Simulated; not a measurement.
# CaSi2 with P on a Si site: unfolded bands

How much of the parent's band structure survives the defect in CaSi2 with P on a Si site?

Calculated with an electronic-structure code; DFT, PBEsol, plane-wave PAW, default files, scalar-relativistic.

### Step 1. The host crystal

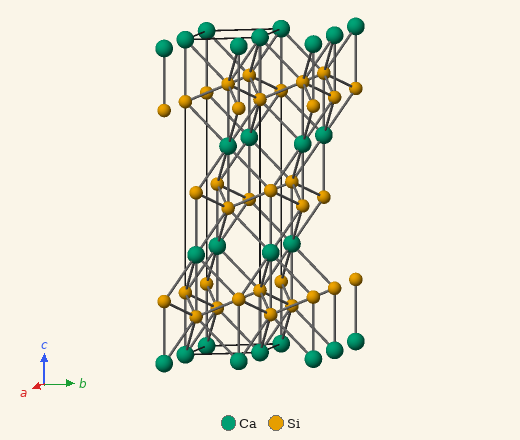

The starting structure, seen slightly off an axis (calcium teal, silicon orange). 2×2×1 cells are drawn. This picture shows the conventional cell, with its axes. Some periodic images of atoms are drawn too.

### Step 2. The host crystal

The perfect host is the reference for the supercell.

input.yaml reads:

```yaml
crystal:
  lattice:
    - [1.9191307342, 1.108010646, 5.2785132902]
    - [-1.9191307342, 1.108010646, 5.2785132902]
    - [0.0, -2.216021292, 5.2785132902]
  atoms:
    - { symbol: Ca, position: [0.0, 0.0, 0.0] }
    - { symbol: Si, position: [0.19683955, 0.19683955, 0.19683955] }
    - { symbol: Si, position: [0.80316045, 0.80316045, 0.80316045] }
kpoints:
  mp_grid: { grid: [8, 8, 8] }
scf:
  occupations: { method: fermi_dirac, width: 0.05 }
  n_extra_bands: 4
hamiltonian:
  xc: pbesol
  pseudopotentials: { kind: paw }
output:
  forces: true
  stress: true
```

Started as:

```sh
> dft run input.yaml --threads 4 --pin off --max-ram 12288MiB --backend cpu --events-out ev --progress --plain --runs-dir out
```

Numbers of over 12 decimals in the logs are rounded to 6 here.

Output:

```text
basis.fft_grid_basis auto: the FFT boxes are laid along the combinations [[1, 0, -1], [0, 1, -1], [0, 0, 1]] of the cell's own vectors, 3.838, 3.838 and 5.725 Å long. The dense box has 27×27×40 points. Along the cell's own vectors, as sized, it would have 40×40×40, 2.19 times as many. Of the 12 symmetry operations that the crystal satisfies within crystal.symmetry.tolerance (time reversal apart; of a slab, those that [...]
scf.n_extra_bands = 4 over 9 filled bands (N_el = 18.0): the run solves 13 bands
Engine: dft, x86_64-unknown-linux-gnu
Pseudopotentials: kind: paw
Pseudopotential: Ca, paw, valence charge 10, recommended cutoff 420 eV (normal), Ca.paw
Pseudopotential: Si, paw, valence charge 4, recommended cutoff 420 eV (normal), Si.paw
Functional definition: PBEsol
  exchange = pbesol_x
  correlation = pbesol_c
Crystal: 3 atoms, lattice volume = 67.346 Å³
Basis set: ecut = 420 eV, 1325 PW (Γ), FFT grids on a1−a3, a2−a3, a3, exchange–correlation on 54×54×80 points (8 copies of the dense FFT grid, shifted against one another)
Bands: 13, of which v1, the nominal top of the filled ones, is band 9 counted from 1 (8 counted from 0)
Symmetry: 12 space group operations
Space group: R-3m (ITA 166), of the structure as read, at distance tolerance 4.1e-5 Å
k-points: 65 of 512
Non-local potential: Ca, projectors of the file, l = 0: 3, l = 1: 2, l = 2: 2
Non-local potential: Si, projectors of the file, l = 0: 2, l = 1: 2, l = 2: 2
PAW form: soft (Blöchl's): semilocal exchange-correlation on the pseudo side does not see the compensation charge
PAW frozen core: Ca, regenerated for the run's functional, and the local potential with it (the file was generated under x = pbe(κ = 0.804, μ = 0.219515), c = pbe(β = 0.066725))
PAW frozen core: Si, regenerated for the run's functional, and the local potential with it (the file was generated under x = pbe(κ = 0.804, μ = 0.219515), c = pbe(β = 0.066725))
PAW one-centre angular grid: Ca, 110 points (default); XC on 64 Gauss nodes
PAW one-centre angular grid: Si, 110 points (default); XC on 64 Gauss nodes
Initial density: superposition of atomic densities (neutral atoms: chi_scale 0, normalization atom), corrected by the library's trained network
Initial wavefunctions: pseudopotential atomic-orbital guess
Functional: x = pbesol(κ = 0.804, μ = 0.123457), c = pbesol(β = 0.046)
SCF iter   1: F=—  HF=-3037.960246 eV  |F-HF|=—  |Δ(HF+E_count)|=         —  Δρ=2.46e-3  dr2=3.91e-3  ethr=1.77e-3  ⟨swp⟩=7.5  Hψ=6246  notcnv=0
preconditioner: auto → Kerker (q_TF=auto, 2.190 Å⁻¹)  [metal: Δε(μ)=0.027 eV  Ē_g=6.848 eV  σ=0.050 eV  W_gap=0.13  n_scr=14 (ndim 8)  ℏωp=14.3 eV  f_vac=0.000  D(μ)=0.91/eV (n_scr^D=2)]
SCF iter   2: F=—  HF=-3037.959896 eV  |F-HF|=—  |Δ(HF+E_count)|=   3.50e-4  Δρ=1.44e-3  dr2=1.44e-3  ethr=2.17e-5  ⟨swp⟩=2.2  Hψ=1681  notcnv=0
SCF iter   3: F=—  HF=-3037.959733 eV  |F-HF|=—  |Δ(HF+E_count)|=   1.63e-4  Δρ=2.58e-4  dr2=9.36e-5  ethr=8.02e-6  ⟨swp⟩=2.0  Hψ=1403  notcnv=0
SCF iter   4: F=—  HF=-3037.959725 eV  |F-HF|=—  |Δ(HF+E_count)|=   7.60e-6  Δρ=1.03e-4  dr2=2.14e-5  ethr=5.20e-7  ⟨swp⟩=1.8  Hψ=1040  notcnv=0
SCF iter   5: F=—  HF=-3037.959723 eV  |F-HF|=—  |Δ(HF+E_count)|=   2.84e-6  Δρ=2.12e-5  dr2=7.32e-7  ethr=1.19e-7  ⟨swp⟩=2.0  Hψ=1050  notcnv=0
SCF iter   6: F=-3037.959722 eV  HF=-3037.959722 eV  |F-HF|=3.27e-8  |Δ(HF+E_count)|=   6.15e-8  Δρ=5.38e-6  dr2=5.69e-8  ethr=5.56e-10  ⟨swp⟩=4.2  Hψ=2834  notcnv=0
SCF 1 converged in 6 iterations: F = -3037.959722 eV  dr2 = 5.69e-8
  greatest PAW one-centre occupation: 0.995 electrons in one spin orbital (limit 2), on the Ca atom at site 0 (counted from 0), in its partial waves of l = 0
SCF converged after 6 iterations
Free energy (F): -3037.959722 eV
Harris-Foulkes:  -3037.959722 eV  (|F-HF|=3.27e-8)
Internal energy: -3037.952440 eV  (E = F + TS)
E sigma→0 (E₀):  -3037.956081 eV
Entropy (-TS):   -0.007283 eV (-2.428 meV/atom)
Fermi energy:    7.234767 eV
--- Per-component energies (eV) ---
  E_band       = -128.079217
  E_kinetic    = 358.131028
  E_local      = -839.947667  (includes V_loc(G=0)·N_el)
  E_nonlocal   = 116.352308
  E_hartree    = 285.471561
  E_xc         = -245.217513
  E_vxc        = -264.032034  (∫ρ·V_xc dr)
  E_paw        = -1834.427252  (= ΣΔE_a)
  E_vpaw       = -69.529434  (= ΣTr[D̂ρ^β])
  E_aug_tail   = 0.000007  (compensation charges beyond the density's cutoff)
  E_ewald      = -878.496827
  E_core_change = 0.181916  (= ΣΔE_core)
  E_smearing   = -0.007283  (= −TS)
  E_closure    = -0.000000  (closes the sum)
  Σ components = -3037.959722   (vs F -3037.959722, Δ=0.00e0)
--- Forces (eV/Å), atoms counted from 1 ---
  atom   1  Ca     0.00000000     0.00000000    -0.00000000
  atom   2  Si     0.00000000     0.00000000     0.07265715
  atom   3  Si    -0.00000000    -0.00000000    -0.07265715
  max |Σ_I F_I| component: 0.00e0 eV/Å
--- Stress (GPa, compression-positive) ---
       -1.403023      -0.000000      -0.000000
       -0.000000      -1.403023       0.000000
       -0.000000       0.000000      -1.669121
  P = ⅓ Tr σ = -1.4917 GPa (-14.917 kbar)
```

Elapsed: 0.69 s, on 4 threads of Intel Xeon Platinum 8488C (Sapphire Rapids), shared host; peak memory 0.42 GiB.

This step gave:

```
free energy             : -3037.9597 eV
energy at zero smearing : -3037.9561 eV
smearing term TS        : 0.007283 eV
Fermi energy            : 7.235 eV
symmetry operations     : 12
pressure                : -1.492 GPa
```

The run ends at a pressure of -1.49 GPa, with forces up to 0.073 eV/Å.

### Step 3. Relaxation

System of this step: Ca8Si15P. The cell holds 24 atoms: 8 Ca, 15 Si and 1 P. Its edges and angles: a = 6.648 Å, b = 9.576 Å, c = 9.576 Å, α = 73.4°, β = 103.4°, γ = 76.6°. It derives from CaSi2. How the cell was made: dopant; site: Si; dopant: P. Nearest the centre at fractional (0.197, 0.205, 0.795): P11 at 0.00 Å, Si19 at 2.41 Å, Si22 at 2.41 Å, Si20 at 2.41 Å, Ca7 at 3.10 Å, Ca8 at 3.10 Å, Ca2 at 3.10 Å, Ca3 at 3.12 Å.

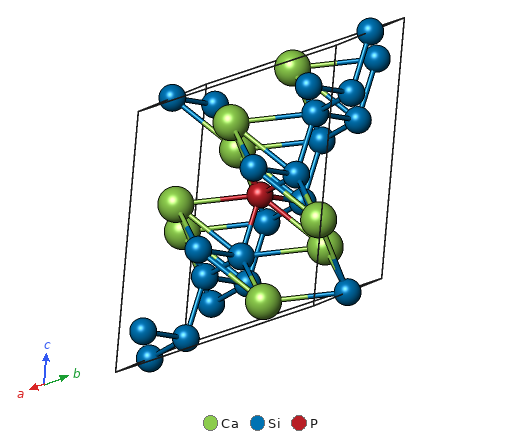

The cell of this step (calcium green, silicon blue, phosphorus red). Some periodic images of atoms are drawn too.

Atoms near a foreign or missing neighbour move off the ideal sites, so they are relaxed first.

input.yaml reads:

```yaml
crystal:
  lattice:
    - [0.0, 6.648063876, 0.0]
    - [-7.6765229368, 2.216021292, -5.2785132902]
    - [-7.6765229368, -2.216021292, 5.2785132902]
  atoms:
    - { symbol: Ca, position: [0.0, 0.75, 0.75] }
    - { symbol: Ca, position: [0.5, 0.875, 0.875] }
    - { symbol: Ca, position: [0.0, 0.5, 0.5] }
    - { symbol: Ca, position: [0.5, 0.625, 0.625] }
    - { symbol: Ca, position: [0.0, 0.25, 0.25] }
    - { symbol: Ca, position: [0.5, 0.375, 0.375] }
    - { symbol: Ca, position: [0.0, 0.0, 0.0] }
    - { symbol: Ca, position: [0.5, 0.125, 0.125] }
    - { symbol: Si, position: [0.19683955, 0.454740675, 0.045259325] }
    - { symbol: Si, position: [0.69683955, 0.579740675, 0.170259325] }
    - { symbol: P, position: [0.19683955, 0.204740675, 0.795259325] }
    - { symbol: Si, position: [0.69683955, 0.329740675, 0.920259325] }
    - { symbol: Si, position: [0.19683955, 0.954740675, 0.545259325] }
    - { symbol: Si, position: [0.69683955, 0.079740675, 0.670259325] }
    - { symbol: Si, position: [0.19683955, 0.704740675, 0.295259325] }
    - { symbol: Si, position: [0.69683955, 0.829740675, 0.420259325] }
    - { symbol: Si, position: [0.80316045, 0.545259325, 0.954740675] }
    - { symbol: Si, position: [0.30316045, 0.670259325, 0.079740675] }
    - { symbol: Si, position: [0.80316045, 0.295259325, 0.704740675] }
    - { symbol: Si, position: [0.30316045, 0.420259325, 0.829740675] }
    - { symbol: Si, position: [0.80316045, 0.045259325, 0.454740675] }
    - { symbol: Si, position: [0.30316045, 0.170259325, 0.579740675] }
    - { symbol: Si, position: [0.80316045, 0.795259325, 0.204740675] }
    - { symbol: Si, position: [0.30316045, 0.920259325, 0.329740675] }
kpoints:
  mp_grid: { grid: [6, 4, 4] }
scf:
  occupations: { method: fermi_dirac, width: 0.05 }
  n_extra_bands: 25
hamiltonian:
  xc: pbesol
  pseudopotentials: { kind: paw }
output:
  forces: true
relax:
  f_tol: 0.04
  max_steps: 40
```

Output:

```text
[...]
Crystal: 24 atoms, lattice volume = 538.767 Å³
Basis set: ecut = 420 eV, 10503 PW (Γ), exchange–correlation on 90×144×144 points (8 copies of the dense FFT grid, shifted against one another)
Bands: 98, of which v1, the nominal top of the filled ones, is band 73 counted from 1 (72 counted from 0)
Symmetry: 2 space group operations
[...]
k-points: 34 of 96 (time reversal used)
[...]
SCF iter   1: F=—  HF=-24422.544606 eV  |F-HF|=—  |Δ(HF+E_count)|=         —  Δρ=2.80e-3  dr2=6.17e-2  ethr=1.77e-3  ⟨swp⟩=11.2  Hψ=19359  notcnv=0  defer=137
[...]
SCF iter   6: F=-24422.532611 eV  HF=-24422.532612 eV  |F-HF|=7.88e-7  |Δ(HF+E_count)|=   8.36e-7  Δρ=7.03e-6  dr2=1.13e-6  ethr=8.40e-9  ⟨swp⟩=2.8  Hψ=10200  notcnv=0
SCF 1 converged in 6 iterations: F = -24422.532611 eV  dr2 = 1.13e-6
[...]
relax step   1: F+E_penalty+E_count = -24422.53261122 eV  Δ(F+E_penalty+E_count) = +0.000e0 eV  max|allowed force component| = 2.713e-1 eV/Å  Δτ_max = 0.0000 Å  (6 SCF iters, dr2 threshold 4.00e-5 eV, accepted)
[...]
iter 1 solved again at ethr=9.31e-6 eV; its pass at ethr=3.10e-3 eV (dr2=1.35e-2 eV) is discarded
[...]
SCF iter   5: F=-24422.568185 eV  HF=-24422.568187 eV  |F-HF|=1.39e-6  |Δ(HF+E_count)|=   6.99e-6  Δρ=1.17e-5  dr2=2.30e-6  ethr=3.17e-9  ⟨swp⟩=3.7  Hψ=11935  notcnv=0
SCF 2 converged in 5 iterations: F = -24422.568185 eV  dr2 = 2.30e-6
relax step   2: F+E_penalty+E_count = -24422.56818539 eV  Δ(F+E_penalty+E_count) = -3.557e-2 eV  max|allowed force component| = 1.091e-1 eV/Å  Δτ_max = 0.0397 Å  (5 SCF iters, dr2 threshold 4.60e-6 eV, accepted)
SCF iter   1: F=—  HF=-24422.573326 eV  |F-HF|=—  |Δ(HF+E_count)|=         —  Δρ=5.84e-4  dr2=4.74e-3  ethr=1.61e-5  ⟨swp⟩=4.0  Hψ=7063  notcnv=0  defer=375
[...]
SCF iter   6: F=-24422.571934 eV  HF=-24422.571934 eV  |F-HF|=1.89e-8  |Δ(HF+E_count)|=   3.52e-8  Δρ=2.38e-6  dr2=6.02e-8  ethr=6.90e-11  ⟨swp⟩=5.0  Hψ=10778  notcnv=0
SCF 3 converged in 6 iterations: F = -24422.571934 eV  dr2 = 6.02e-8
relax step   3: F+E_penalty+E_count = -24422.57193404 eV  Δ(F+E_penalty+E_count) = -3.749e-3 eV  max|allowed force component| = 2.574e-2 eV/Å  Δτ_max = 0.0137 Å  (6 SCF iters, accepted)
NSCF: frozen V_eff on 34 k-points
the band table was solved once a step of the walk had ended and its energy, with any forces and stress, was formed, with the checks that follow a solve (18161 applications of the Hamiltonian). They found nothing against the state; the energy, forces and stress were not computed again (output.eigenvalues in the input reference)
SCF converged after 6 iterations
Free energy (F): -24422.571934 eV
[...]
Internal energy: -24422.497913 eV  (E = F + TS)
E sigma→0 (E₀):  -24422.534923 eV
Entropy (-TS):   -0.074021 eV (-3.084 meV/atom)
Fermi energy:    7.361493 eV
[...]
--- Forces (eV/Å), atoms counted from 1 ---
  atom   1  Ca     0.00244342    -0.02320952     0.00066374
  atom   2  Ca     0.00480652     0.01906787    -0.00041517
  atom   3  Ca     0.00000000    -0.02574193    -0.00963375
  atom   4  Ca    -0.00137963     0.02142838     0.00642917
  atom   5  Ca    -0.00244342    -0.02320952     0.00066374
  atom   6  Ca     0.00137963     0.02142838     0.00642917
  atom   7  Ca     0.00000000    -0.01235069    -0.00224767
  atom   8  Ca    -0.00480652     0.01906787    -0.00041517
  atom   9  Si    -0.00163111    -0.00676136    -0.01648845
  atom  10  Si     0.00146967     0.00543439    -0.00641384
  atom  11  P      0.00000000     0.00619500    -0.00506935
  atom  12  Si    -0.00340233     0.00738973    -0.01145579
  atom  13  Si     0.00163111    -0.00676136    -0.01648845
  atom  14  Si     0.00340233     0.00738973    -0.01145579
  atom  15  Si     0.00000000    -0.00678089    -0.01329724
  atom  16  Si    -0.00146967     0.00543439    -0.00641384
  atom  17  Si    -0.00380257    -0.00718228     0.00536344
  atom  18  Si    -0.00413695     0.00841498     0.01491776
  atom  19  Si     0.00000000     0.00384450     0.00486185
  atom  20  Si     0.01209416    -0.00368731     0.01701147
  atom  21  Si     0.00380257    -0.00718228     0.00536344
  atom  22  Si    -0.01209416    -0.00368731     0.01701147
  atom  23  Si     0.00000000    -0.00696695     0.00613934
  atom  24  Si     0.00413695     0.00841498     0.01491776
  max |Σ_I F_I| component: 2.21e-5 eV/Å
--- Band table (eV; the first three rows and the last of 34) ---
  k-point 0: bands = [... 69 lower, 6.2050, 7.1103, 7.2224, 7.2267, 7.3605, 7.3899, 7.6621, 7.6895, ... 21 higher]
  k-point 1: bands = [... 69 lower, 6.1993, 6.6726, 7.1370, 7.4568, 7.5055, 7.5483, 7.5746, 8.0189, ... 21 higher]
  k-point 2: bands = [... 69 lower, 6.2645, 6.3483, 6.3575, 7.5441, 7.5668, 7.7774, 7.7819, 8.4726, ... 21 higher]
  k-point 33: bands = [... 69 lower, 6.1287, 6.5757, 6.6731, 7.1555, 7.2679, 8.0910, 8.2041, 8.2542, ... 21 higher]
--- Relaxed structure (3 steps of the walk, 3 accepted, 0 SCFs on fresh bases) ---
  F+E_penalty+E_count = -24422.57193404 eV   max|allowed force component| = 2.574e-2 eV/Å
  atoms:
    - { symbol: Ca, position: [-0.00087977, 0.748879, 0.749447] }
    - { symbol: Ca, position: [0.499250, 0.874491, 0.875285] }
    - { symbol: Ca, position: [0.000980461, 0.501148, 0.498852] }
    - { symbol: Ca, position: [0.500027, 0.625470, 0.623697] }
    - { symbol: Ca, position: [-0.00087977, 0.250553, 0.251121] }
    - { symbol: Ca, position: [0.500027, 0.376303, 0.374530] }
    - { symbol: Ca, position: [0.00175637, -0.00078495, 0.00078495] }
    - { symbol: Ca, position: [0.499250, 0.124715, 0.125509] }
    - { symbol: Si, position: [0.196405, 0.451831, 0.045887] }
    - { symbol: Si, position: [0.696981, 0.578790, 0.171036] }
    - { symbol: P, position: [0.196224, 0.206878, 0.793122] }
    - { symbol: Si, position: [0.701245, 0.325019, 0.923205] }
    - { symbol: Si, position: [0.196405, 0.954113, 0.548169] }
    - { symbol: Si, position: [0.701245, 0.076795, 0.674981] }
    - { symbol: Si, position: [0.196111, 0.704855, 0.295145] }
    - { symbol: Si, position: [0.696981, 0.828964, 0.421210] }
    - { symbol: Si, position: [0.799604, 0.545984, 0.952885] }
    - { symbol: Si, position: [0.302196, 0.671247, 0.076897] }
    - { symbol: Si, position: [0.805996, 0.295755, 0.704245] }
    - { symbol: Si, position: [0.304381, 0.419092, 0.827477] }
    - { symbol: Si, position: [0.799604, 0.047115, 0.454016] }
    - { symbol: Si, position: [0.304381, 0.172523, 0.580908] }
    - { symbol: Si, position: [0.800515, 0.797163, 0.202837] }
    - { symbol: Si, position: [0.302196, 0.923103, 0.328753] }
```

Wall time 77 s (4 threads); peak memory 2.2 GiB.

This run has no spin polarisation although its electron count is odd.

The steps of the relaxation:

```csv
step,energy less that of the first step (eV),largest force component (eV/Å)
1,0.0000,0.2713
2,-0.0356,0.1091
3,-0.0393,0.0257
```

The run keeps the 2 symmetry operations that it works with, so distortions that break them were not tested.

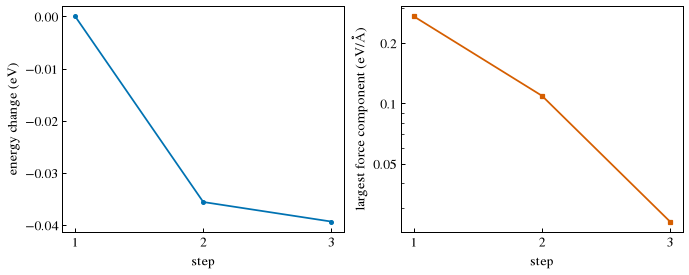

Energy and largest force along the relaxation.

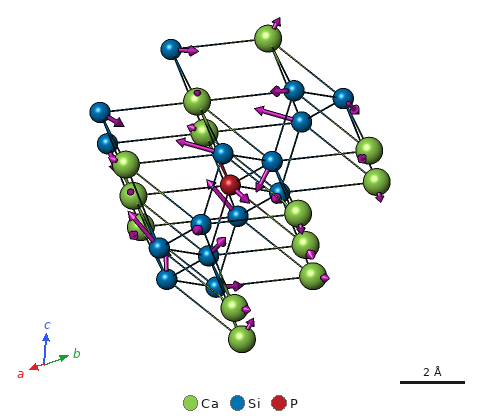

Displacements in the relaxation near the centre, exaggerated; the longest in the cell stands for 0.04 Å.

The atoms that moved most (Å):

```csv
atom,dx,dy,dz,length
Si12,0.014,0.012,0.040,0.044
Si14,-0.014,0.012,0.040,0.044
Si22,-0.026,0.011,-0.006,0.029
Si20,0.026,0.011,-0.006,0.029
Si13,-0.018,-0.011,0.019,0.028
Si9,0.018,-0.011,0.019,0.028
Si24,-0.014,0.002,-0.020,0.025
Si18,0.014,0.002,-0.020,0.025
```

This step gave:

```yaml
free_energy: -24422.5719 eV
energy_at_zero_smearing: -24422.5349 eV
smearing_term_ts: 0.07402 eV
fermi_energy: 7.361 eV
symmetry_operations: 2
```

The relaxation ends 1.6 meV an atom lower, with a largest force component of 0.026 eV/Å.

(Part 1 of 3 ends here.)

[Logs are printed without paths, hosts, clocks, repeated set-up lines and the standing remarks that a program may print on its own settings, such as how far it seeks lower states.]

[Hosts, paths, dates, database ids (printed as entryN), source tags and the programs' standing remarks are cut or masked in the printed files.]

[Maps of the electrostatic potential energy from the program leave out the sawtooth potential of an applied field or a dipole correction, so their vacuum need not be flat; work functions include it.]
